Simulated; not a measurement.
## SrAl2S4 (Cccm): Al_i (6-fold void), q = 0

Aim: the structure, spin and electronic states of Al_i (6-fold void) in SrAl2S4 (Cccm) with charge 0. The model is a cell of 56 host atoms with 1 Al put in.

Main program and level: unnamed code; plane-wave PAW DFT, PBEsol; relaxation and single points of a defect supercell.

## (1) Starting point

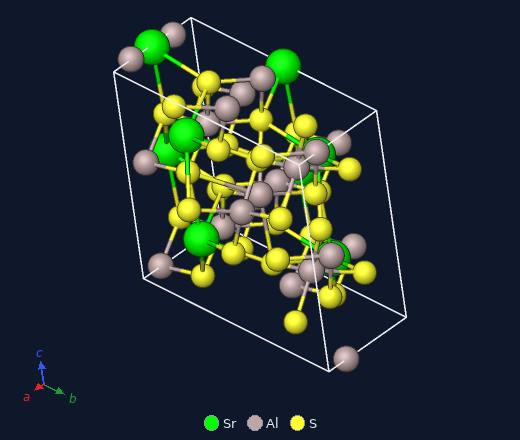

The starting structure, seen slightly off an axis (strontium green, aluminium light grey, sulfur yellow). Bonds to atoms that aren't drawn are left out. Some periodic images of atoms are drawn too.

The cell holds 57 atoms: 8 Sr, 17 Al and 32 S. Cell: a = 14.695 Å, b = 11.978 Å, c = 11.937 Å, α = 75.8°, β = 52.2°, γ = 52.0°. It derives from SrAl2S4 (space group Cccm). Nearest the centre at fractional (0.356, 0.370, 0.130): Al57 at 0.00 Å, S49 at 2.93 Å, S33 at 2.94 Å, Sr5 at 2.97 Å, Sr8 at 2.97 Å, S37 at 3.02 Å, S54 at 3.07 Å, S51 at 3.18 Å.

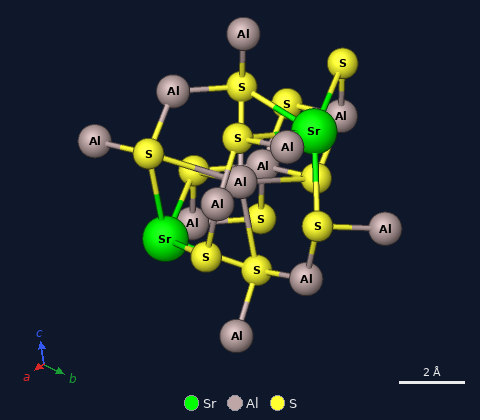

The atoms within 5 Å of the centre.

Screening for the image-charge correction: ε∞ = (5.15, 4.65, 4.64), ε0 = (9.32, 8.46, 7.92), from a response run on this crystal (DFPT, PBEsol) at that run's own cell.

The cell's shortest repeat is 11.8 Å.

The run is spin-polarised, with the moment locked to 1 μB.

## (2) Relaxation, PBEsol

Each atom starts 0.05 Å or so off its site in a random direction. Forces are taken at one point at (¼, ¼, ¼). The electron count is odd, so at least one spin is unpaired; this run locks the moment at 1 μB.

The input, q0_M1.relax/input.yaml:

```yaml
crystal:
  lattice:
    - [0.0, 10.36681709, 10.41477452]
    - [5.91708563, 0.0, 10.41477452]
    - [5.91708563, 10.36681709, 0.0]
  atoms:
    - { symbol: Sr, position: [0.375, 0.875, 0.125] }
    - { symbol: Sr, position: [0.375, 0.875, 0.625] }
    - { symbol: Sr, position: [0.875, 0.375, 0.125] }
    - { symbol: Sr, position: [0.875, 0.375, 0.625] }
    - { symbol: Sr, position: [0.125, 0.625, 0.375] }
    - { symbol: Sr, position: [0.125, 0.625, 0.875] }
    - { symbol: Sr, position: [0.625, 0.125, 0.375] }
    - { symbol: Sr, position: [0.625, 0.125, 0.875] }
    - { symbol: Al, position: [0.11860939, 0.88139061, 0.11981368] }
    - { symbol: Al, position: [0.11860939, 0.88139061, 0.61981368] }
    - { symbol: Al, position: [0.61860939, 0.38139061, 0.11981368] }
    - { symbol: Al, position: [0.61860939, 0.38139061, 0.61981368] }
    - { symbol: Al, position: [0.38139061, 0.61860939, 0.38018632] }
    - { symbol: Al, position: [0.38139061, 0.61860939, 0.88018632] }
    - { symbol: Al, position: [0.88139061, 0.11860939, 0.38018632] }
    - { symbol: Al, position: [0.88139061, 0.11860939, 0.88018632] }
    - { symbol: Al, position: [0.36981368, 0.13018632, 0.36860939] }
    - { symbol: Al, position: [0.36981368, 0.13018632, 0.86860939] }
    - { symbol: Al, position: [0.86981368, 0.63018632, 0.36860939] }
    - { symbol: Al, position: [0.86981368, 0.63018632, 0.86860939] }
    - { symbol: Al, position: [0.13018632, 0.36981368, 0.13139061] }
    - { symbol: Al, position: [0.13018632, 0.36981368, 0.63139061] }
    - { symbol: Al, position: [0.63018632, 0.86981368, 0.13139061] }
    - { symbol: Al, position: [0.63018632, 0.86981368, 0.63139061] }
    - { symbol: S, position: [0.32363615, 0.67636385, 0.09106717] }
    - { symbol: S, position: [0.32363615, 0.67636385, 0.59106717] }
    - { symbol: S, position: [0.82363615, 0.17636385, 0.09106717] }
    - { symbol: S, position: [0.82363615, 0.17636385, 0.59106717] }
    - { symbol: S, position: [0.17636385, 0.82363615, 0.40893283] }
    - { symbol: S, position: [0.17636385, 0.82363615, 0.90893283] }
    - { symbol: S, position: [0.67636385, 0.32363615, 0.40893283] }
    - { symbol: S, position: [0.67636385, 0.32363615, 0.90893283] }
    - { symbol: S, position: [0.34106717, 0.15893283, 0.07363615] }
    - { symbol: S, position: [0.34106717, 0.15893283, 0.57363615] }
    - { symbol: S, position: [0.84106717, 0.65893283, 0.07363615] }
    - { symbol: S, position: [0.84106717, 0.65893283, 0.57363615] }
    - { symbol: S, position: [0.15893283, 0.34106717, 0.42636385] }
    - { symbol: S, position: [0.15893283, 0.34106717, 0.92636385] }
    - { symbol: S, position: [0.65893283, 0.84106717, 0.42636385] }
    - { symbol: S, position: [0.65893283, 0.84106717, 0.92636385] }
    - { symbol: S, position: [0.41743096, 0.91743096, 0.33256904] }
    - { symbol: S, position: [0.41743096, 0.91743096, 0.83256904] }
    - { symbol: S, position: [0.91743096, 0.41743096, 0.33256904] }
    - { symbol: S, position: [0.91743096, 0.41743096, 0.83256904] }
    - { symbol: S, position: [0.08256904, 0.08256904, 0.16743096] }
    - { symbol: S, position: [0.08256904, 0.08256904, 0.66743096] }
    - { symbol: S, position: [0.58256904, 0.58256904, 0.16743096] }
    - { symbol: S, position: [0.58256904, 0.58256904, 0.66743096] }
    - { symbol: S, position: [0.08256904, 0.58256904, 0.16743096] }
    - { symbol: S, position: [0.08256904, 0.58256904, 0.66743096] }
    - { symbol: S, position: [0.58256904, 0.08256904, 0.16743096] }
    - { symbol: S, position: [0.58256904, 0.08256904, 0.66743096] }
    - { symbol: S, position: [0.41743096, 0.41743096, 0.33256904] }
    - { symbol: S, position: [0.41743096, 0.41743096, 0.83256904] }
    - { symbol: S, position: [0.91743096, 0.91743096, 0.33256904] }
    - { symbol: S, position: [0.91743096, 0.91743096, 0.83256904] }
  supercell: [1, 1, 1]
  defects:
    - { interstitial: { symbol: Al, position: [0.356364, 0.370336, 0.129664] } }
basis:
  ecutwfc: 420
  xc_grid: 2
hamiltonian:
  xc: pbesol
kpoints:
  mp_grid: { grid: [1, 1, 1], shift: [0.25, 0.25, 0.25] }
magnetization:
  spin_polarized: true
  initial_magnetization: 1
  spin_locking: { lock_magnetization: hard }
scf:
  occupations: { method: fixed }
  max_iter: 60
output:
  forces: true
  charged_corrections: { epsilon: [5.15, 4.65, 4.64], static_epsilon: [9.32, 8.46, 7.92] }
relax:
  f_tol: 0.02
  max_steps: 80
  random_displacement: { amplitude: 0.05, seed: 1316 }
checkpoint:
  write: "../q0_M1.relax.run"
  compress: false
  write_wavefunctions: true
  write_every: 100000
```

On the command line:

```
$ dft run input.yaml --threads 4 --pin off --max-ram 7536MiB --backend cpu --events-out ev --progress --plain --runs-dir out
```

Numbers of over 12 decimals in the logs are rounded to 6 here.

The program printed:

```text
[... repeated set-up lines and file paths are left out, and long positions are rounded to six places ...]
Engine: dft, aarch64-unknown-linux-gnu
Pseudopotentials: kind: paw
Pseudopotential: Sr, paw, valence charge 10, recommended cutoff 420 eV (normal), Sr.paw
Pseudopotential: Al, paw, valence charge 3, recommended cutoff 420 eV (normal), Al.paw
Pseudopotential: S, paw, valence charge 6, recommended cutoff 420 eV (normal), S.paw
Functional definition: PBEsol
  exchange = pbesol_x
  correlation = pbesol_c
Crystal: 57 atoms, lattice volume = 1277.713 Å³
Basis set: ecut = 420 eV, 24919 PW (Γ), exchange–correlation on 200×162×160 points (8 copies of the dense FFT grid, shifted against one another)
Bands: 219, of which v1, the nominal top of the filled ones, is band 162 counted from 1 (161 counted from 0)
Symmetry: 1 space group operations
k-points: 1
Non-local potential: Sr, projectors of the file, l = 0: 3, l = 1: 2, l = 2: 2
Non-local potential: Al, projectors of the file, l = 0: 2, l = 1: 2, l = 2: 1
Non-local potential: S, projectors of the file, l = 0: 2, l = 1: 2, l = 2: 2
PAW form: soft (Blöchl's): semilocal exchange-correlation on the pseudo side does not see the compensation charge
PAW frozen core: Sr, regenerated for the run's functional, and the local potential with it (the file was generated under x = pbe(κ = 0.804, μ = 0.219515), c = pbe(β = 0.066725))
PAW frozen core: Al, regenerated for the run's functional, and the local potential with it (the file was generated under x = pbe(κ = 0.804, μ = 0.219515), c = pbe(β = 0.066725))
PAW frozen core: S, regenerated for the run's functional, and the local potential with it (the file was generated under x = pbe(κ = 0.804, μ = 0.219515), c = pbe(β = 0.066725))
PAW one-centre angular grid: Sr, 110 points (default); XC on 64 Gauss nodes
PAW one-centre angular grid: Al, 110 points (default); XC on 64 Gauss nodes
PAW one-centre angular grid: S, 110 points (default); XC on 64 Gauss nodes
Initial density: superposition of atomic densities (chi_scale 0.1, normalization cell, long waves kept (reshape's long-wave potential 0.05 eV rms))
Starting moments: Σ|m| = 1 μB on 57 of 57 sites
Initial wavefunctions: pseudopotential atomic-orbital guess
Functional: x = pbesol(κ = 0.804, μ = 0.123457), c = pbesol(β = 0.046)
SCF iter   1: F=—  HF=-65263.057020 eV  |F-HF|=—  |Δ(HF+E_count)|=         —  Δρ=1.92e-2 (↑1.92e-2 ↓1.86e-2)  dr2=3.31e1  dr2_m=5.66e-2  M=1.000 μB ∫|m|=1.009 μB  β_m=0.30  ethr=3.10e-3  ⟨swp⟩=8.0  Hψ=1562  notcnv=0  defer=108
preconditioner: auto → Resta (q_TF=auto, 2.169 Å⁻¹)  ε∞=4.0  [insulator: Δε(μ)=1.448 eV  Ē_g=9.632 eV  n_scr=192 (ndim 8)  ℏωp=16.7 eV  f_vac=0.000  ε∞_Penn≈4.0]
spin=Collinear: Resta preconditioning applied to the charge; magnetization (m = ρ↑ − ρ↓) channel mixes plain (no charge-response kernel on spin).
SCF iter   2: F=—  HF=-65256.908782 eV  |F-HF|=—  |Δ(HF+E_count)|=    6.15e0  Δρ=1.37e-2 (↑1.37e-2 ↓1.33e-2)  dr2=1.68e1  dr2_m=3.25e-2  M=1.000 μB ∫|m|=1.013 μB  β_m=0.65  ethr=3.10e-3  ⟨swp⟩=4.0  Hψ=783  notcnv=0  defer=110
SCF iter   3: F=—  HF=-65250.677688 eV  |F-HF|=—  |Δ(HF+E_count)|=    6.23e0  Δρ=2.22e-3 (↑2.21e-3 ↓2.22e-3)  dr2=2.97e-1  dr2_m=2.81e-4  M=1.000 μB ∫|m|=1.068 μB  β_m=0.81  ethr=3.10e-3  ⟨swp⟩=5.0  Hψ=693  notcnv=0  defer=106
SCF iter   4: F=—  HF=-65250.720184 eV  |F-HF|=—  |Δ(HF+E_count)|=   4.25e-2  Δρ=5.85e-4 (↑5.85e-4 ↓5.65e-4)  dr2=3.45e-2  dr2_m=4.98e-5  M=1.000 μB ∫|m|=1.078 μB  β_m=0.87  ethr=9.18e-5  ⟨swp⟩=5.0  Hψ=946  notcnv=0  defer=111
SCF iter   5: F=—  HF=-65250.731684 eV  |F-HF|=—  |Δ(HF+E_count)|=   1.15e-2  Δρ=1.87e-4 (↑1.87e-4 ↓1.82e-4)  dr2=4.45e-3  dr2_m=7.26e-6  M=1.000 μB ∫|m|=1.079 μB  β_m=0.93  ethr=1.07e-5  ⟨swp⟩=4.0  Hψ=656  notcnv=0  defer=111
SCF iter   6: F=—  HF=-65250.738279 eV  |F-HF|=—  |Δ(HF+E_count)|=   6.59e-3  Δρ=7.91e-5 (↑7.91e-5 ↓7.77e-5)  dr2=9.39e-4  dr2_m=3.52e-7  M=1.000 μB ∫|m|=1.080 μB  β_m=0.97  ethr=1.38e-6  ⟨swp⟩=3.0  Hψ=640  notcnv=0  defer=111
SCF iter   7: F=—  HF=-65250.739679 eV  |F-HF|=—  |Δ(HF+E_count)|=   1.40e-3  Δρ=3.08e-5 (↑3.08e-5 ↓3.02e-5)  dr2=1.16e-4  dr2_m=9.33e-8  M=1.000 μB ∫|m|=1.080 μB  β_m=0.98  ethr=2.91e-7  ⟨swp⟩=2.5  Hψ=640  notcnv=0  defer=111
SCF iter   8: F=—  HF=-65250.739872 eV  |F-HF|=—  |Δ(HF+E_count)|=   1.93e-4  Δρ=1.10e-5 (↑1.10e-5 ↓1.09e-5)  dr2=1.27e-5  dr2_m=1.49e-8  M=1.000 μB ∫|m|=1.080 μB  β_m=0.99  ethr=3.60e-8  ⟨swp⟩=2.5  Hψ=592  notcnv=0  defer=111
SCF iter   9: F=-65250.739890 eV  HF=-65250.739889 eV  |F-HF|=1.79e-7  |Δ(HF+E_count)|=   1.75e-5  Δρ=3.10e-6 (↑3.10e-6 ↓3.00e-6)  dr2=6.63e-7  dr2_m=1.51e-9  M=1.000 μB ∫|m|=1.080 μB  ethr=3.10e-9  ⟨swp⟩=4.5  Hψ=1234  notcnv=0
SCF 1 converged in 9 iterations: F = -65250.739890 eV  dr2 = 6.63e-7
  greatest PAW one-centre occupation: 0.986 electrons in one spin orbital (limit 2), on the Sr atom at site 3 (counted from 0), in its partial waves of l = 0
relax step   1: F+E_penalty+E_count = -65250.73988952 eV  Δ(F+E_penalty+E_count) = +0.000e0 eV  max|allowed force component| = 1.167e0 eV/Å  Δτ_max = 0.0000 Å  (9 SCF iters, dr2 threshold 1.00e-5 eV, accepted)
[... the SCF cycles and remarks between the steps are left out from here to the last step ...]
relax step   2: F+E_penalty+E_count = -65251.35043695 eV  Δ(F+E_penalty+E_count) = -6.105e-1 eV  max|allowed force component| = 4.528e-1 eV/Å  Δτ_max = 0.1969 Å  (6 SCF iters, dr2 threshold 8.51e-5 eV, accepted)
relax step   3: F+E_penalty+E_count = -65251.47661554 eV  Δ(F+E_penalty+E_count) = -1.262e-1 eV  max|allowed force component| = 1.289e-1 eV/Å  Δτ_max = 0.1960 Å  (6 SCF iters, dr2 threshold 1.28e-5 eV, accepted)
relax step   4: F+E_penalty+E_count = -65251.49665261 eV  Δ(F+E_penalty+E_count) = -2.004e-2 eV  max|allowed force component| = 4.905e-2 eV/Å  Δτ_max = 0.0511 Å  (6 SCF iters, dr2 threshold 1.35e-6 eV, accepted)
relax step   5: F+E_penalty+E_count = -65251.49950368 eV  Δ(F+E_penalty+E_count) = -2.851e-3 eV  max|allowed force component| = 2.097e-2 eV/Å  Δτ_max = 0.0207 Å  (6 SCF iters, accepted)
SCF iter   1: F=—  HF=-65251.499149 eV  |F-HF|=—  |Δ(HF+E_count)|=         —  Δρ=1.23e-4 (↑1.23e-4 ↓1.22e-4)  dr2=6.92e-4  dr2_m=1.31e-6  M=1.000 μB ∫|m|=1.084 μB  β_m=0.30  ethr=1.70e-6  ⟨swp⟩=5.5  Hψ=826  notcnv=0  defer=111
SCF iter   2: F=—  HF=-65251.499106 eV  |F-HF|=—  |Δ(HF+E_count)|=   4.31e-5  Δρ=9.04e-5 (↑9.04e-5 ↓8.92e-5)  dr2=3.55e-4  dr2_m=7.32e-7  M=1.000 μB ∫|m|=1.084 μB  β_m=0.65  ethr=2.14e-7  ⟨swp⟩=1.0  Hψ=454  notcnv=0  defer=111
SCF iter   3: F=—  HF=-65251.499046 eV  |F-HF|=—  |Δ(HF+E_count)|=   6.03e-5  Δρ=1.03e-5 (↑1.03e-5 ↓9.77e-6)  dr2=4.14e-6  dr2_m=2.20e-8  M=1.000 μB ∫|m|=1.084 μB  β_m=0.72  ethr=1.10e-7  ⟨swp⟩=2.0  Hψ=608  notcnv=0  defer=101
SCF iter   4: F=—  HF=-65251.500093 eV  |F-HF|=—  |Δ(HF+E_count)|=   1.05e-3  Δρ=3.02e-6 (↑3.02e-6 ↓2.94e-6)  dr2=4.28e-7  dr2_m=2.43e-9  M=1.000 μB ∫|m|=1.084 μB  β_m=0.80  ethr=1.28e-9  ⟨swp⟩=2.0  Hψ=648  notcnv=0  defer=101
SCF iter   5: F=-65251.500094 eV  HF=-65251.500094 eV  |F-HF|=1.33e-8  |Δ(HF+E_count)|=   1.09e-7  Δρ=7.33e-7 (↑7.33e-7 ↓7.33e-7)  dr2=3.28e-8  dr2_m=1.42e-10  M=1.000 μB ∫|m|=1.084 μB  ethr=3.10e-11  ⟨swp⟩=4.5  Hψ=1252  notcnv=0
SCF 6 converged in 5 iterations: F = -65251.500094 eV  dr2 = 3.28e-8
relax step   6: F+E_penalty+E_count = -65251.50009353 eV  Δ(F+E_penalty+E_count) = -5.898e-4 eV  max|allowed force component| = 6.398e-3 eV/Å  Δτ_max = 0.0071 Å  (5 SCF iters, accepted)
NSCF: frozen V_eff on 1 k-points
the band table was solved once a step of the walk had ended and its energy, with any forces and stress, was formed, with the checks that follow a solve (2442 applications of the Hamiltonian). They found nothing against the state; [...]
SCF converged after 5 iterations
Magnetization: 1.0000 μB (162.0000 up, 161.0000 down)
Absolute magnetization: 1.0906 μB (∫|ρ↑−ρ↓|, with the PAW one-centre terms)
Spin contamination: 0.0047 ħ² per cell (⟨S²⟩ above its minimum at these occupations)
Per-site moments (μB) at R_I (Å): [(0.00255893, 1.260894), (0.00162935, 1.263973), (0.00194243, 1.263077), [... 54 left out ...]
Free energy (F): -65251.500094 eV
Harris-Foulkes:  -65251.500094 eV  (|F-HF|=1.33e-8)
Internal energy: -65251.500094 eV  (E = F + TS)
E sigma→0 (E₀):  -65251.500094 eV
Fermi energy:    7.784208 (↑ 7.784208, ↓ 5.591998) eV
--- Per-component energies (eV) ---
  E_band       = -923.681618
  E_kinetic    = 5807.196612
  E_local      = -10116.454930  (includes V_loc(G=0)·N_el)
  E_nonlocal   = 2714.716561
  E_hartree    = 2919.507795
  E_xc         = -5141.056903
  E_vxc        = -4612.474844  (∫ρ·V_xc dr)
  E_paw        = -47582.025589  (= ΣΔE_a)
  E_vpaw       = -555.680636  (= ΣTr[D̂ρ^β])
  E_aug_tail   = -0.000002  (compensation charges beyond the density's cutoff)
  E_ewald      = -13856.766157
  E_core_change = 3.382520  (= ΣΔE_core)
  E_smearing   = -0.000000  (= −TS)
  E_closure    = -0.000000  (closes the sum)
  Σ components = -65251.500094   (vs F -65251.500094, Δ=0.00e0)
--- Forces (eV/Å), atoms counted from 1 ---
  atom   1  Sr     0.00013261     0.00024497     0.00112865
  atom   2  Sr    -0.00112093    -0.00048078    -0.00180036
  [... 2 atoms left out ...]
  atom   5  Sr     0.00058488     0.00121521     0.00143446
  [... 2 atoms left out ...]
  atom   8  Sr     0.00157596     0.00249250    -0.00214800
  [... 12 atoms left out ...]
  atom  21  Al    -0.00157696     0.00008864     0.00011794
  [... 11 atoms left out ...]
  atom  33  S     -0.00195851    -0.00030185     0.00048027
  [... 3 atoms left out ...]
  atom  37  S     -0.00302415     0.00210623    -0.00036195
  [... 11 atoms left out ...]
  atom  49  S      0.00452357    -0.00019929    -0.00121383
  [... 1 atom left out ...]
  atom  51  S      0.00326070     0.00063008     0.00221034
  [... 1 atom left out ...]
  atom  53  S     -0.00554076     0.00013331     0.00050705
  atom  54  S     -0.00639733     0.00096125     0.00187452
  [... 2 atoms left out ...]
  atom  57  Al    -0.00045562    -0.00101998     0.00080136
  max |Σ_I F_I| component: 4.94e-5 eV/Å
--- Band table (eV) ---
  k-point 0 ↑: bands = ["-28.9206", "-28.9061", "-28.8989", "-28.8940", [... 211 left out ...] "10.8529", "10.8791", "10.9136", "10.9710"]
  k-point 0 ↓: bands = ["-28.9191", "-28.9040", "-28.8976", "-28.8927", [... 211 left out ...] "10.8774", "10.8990", "10.9330", "10.9870"]
--- Relaxed structure (6 steps of the walk, 6 accepted, 0 SCFs on fresh bases) ---
  F+E_penalty+E_count = -65251.50009353 eV   max|allowed force component| = 6.398e-3 eV/Å
  atoms:
    - { symbol: Sr, position: [0.374250, 0.875659, 0.124217] }
    - { symbol: Sr, position: [0.374860, 0.875063, 0.624530] }
    [... 2 atoms left out ...]
    - { symbol: Sr, position: [0.110109, 0.639661, 0.389286] }
    [... 2 atoms left out ...]
    - { symbol: Sr, position: [0.639553, 0.110104, 0.859783] }
    [... 12 atoms left out ...]
    - { symbol: Al, position: [0.127485, 0.369543, 0.130838] }
    [... 11 atoms left out ...]
    - { symbol: S, position: [0.340545, 0.160168, 0.072017] }
    [... 3 atoms left out ...]
    - { symbol: S, position: [0.159820, 0.340566, 0.426367] }
    [... 11 atoms left out ...]
    - { symbol: S, position: [0.081086, 0.582000, 0.166972] }
    [... 1 atom left out ...]
    - { symbol: S, position: [0.581773, 0.081040, 0.168822] }
    [... 1 atom left out ...]
    - { symbol: S, position: [0.418944, 0.417719, 0.331787] }
    - { symbol: S, position: [0.417191, 0.419415, 0.831613] }
    [... 2 atoms left out ...]
    - { symbol: Al, position: [0.375529, 0.374134, 0.125267] }
```

Elapsed: 2.4 min, on 4 threads of Arm Neoverse V1, shared host; peak memory 3.1 GiB; 9.4 min of CPU time.

Relaxation path:

```
step  energy less that of the first step (eV)  largest force component (eV/Å)
   1                                   0.0000                          1.1672
   2                                  -0.6105                          0.4528
   3                                  -0.7367                          0.1289
   4                                  -0.7568                          0.0491
   5                                  -0.7596                          0.0210
   6                                  -0.7602                          0.0064
```

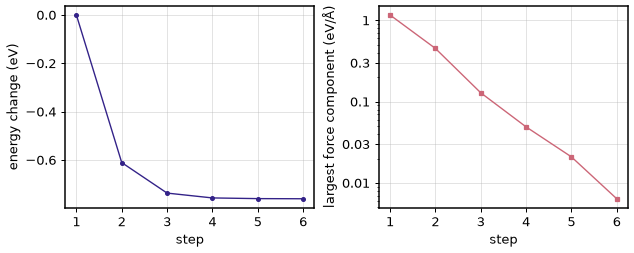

Energy and largest force along the relaxation.

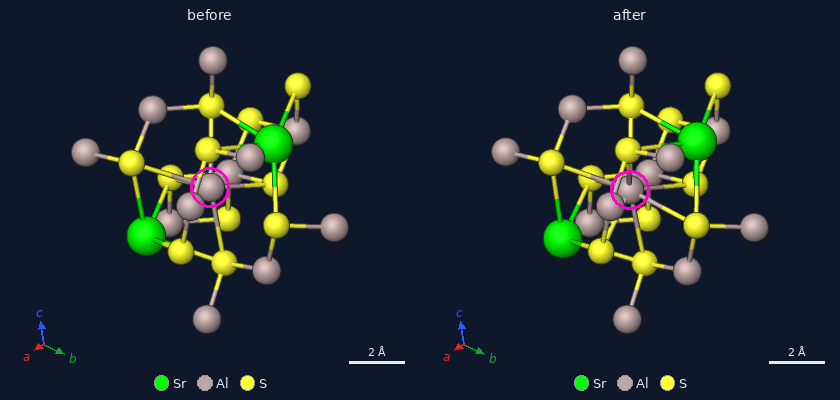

Before and after: the atoms that start within 5 Å of the centre. Al57, which moves most, is ringed if it is among them.

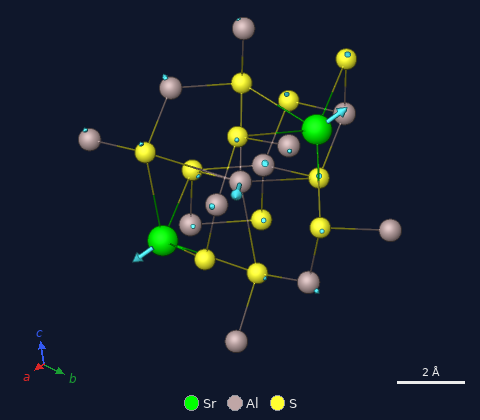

Displacements in the relaxation from the typed sites near the centre, exaggerated, the mean shift taken out; the longest in the cell stands for 0.28 Å.

The atoms that moved most (Å, from the sites as typed, ahead of the random displacement, the mean shift of all atoms taken out):

```
atom      dx      dy      dz  length
Al57  -0.001   0.156   0.237   0.284
 Sr8  -0.176  -0.004  -0.006   0.176
 Sr5   0.174  -0.004  -0.004   0.174
Al21  -0.003  -0.031  -0.033   0.045
Al17   0.005   0.027  -0.034   0.044
Al14   0.005  -0.034   0.027   0.044
 S36   0.004  -0.019  -0.033   0.038
 S40  -0.001   0.014  -0.035   0.038
```

The largest force component ends at 0.0064 eV/Å, within the tolerance of 0.02 eV/Å. The energy fell by 0.76 eV, counted from the randomly displaced start.

Neighbours of Al57 at the end:

```
atom  distance (Å)
 S51         3.115
 S53         3.118
 S54         3.131
 Sr8         3.133
 Sr5         3.133
 S49         3.140
 S37         3.167
 S32         3.170
 S33         3.172
 S25         3.177
```

[end of part 1 of 3]

[Logs are printed without paths, hosts, clocks, repeated set-up lines and the standing remarks that a program may print on its own settings, such as how far it seeks lower states.]

[Hosts, paths, dates, database ids (printed as entryN), source tags and the programs' standing remarks are cut or masked in the printed files.]

[A defect's name tells the site on which it was built; relaxed atoms can leave that site.]

[For some hosts the program warned that the k-mesh of the response run may be too coarse for force constants and the static dielectric constant; such warnings are not shown here.]
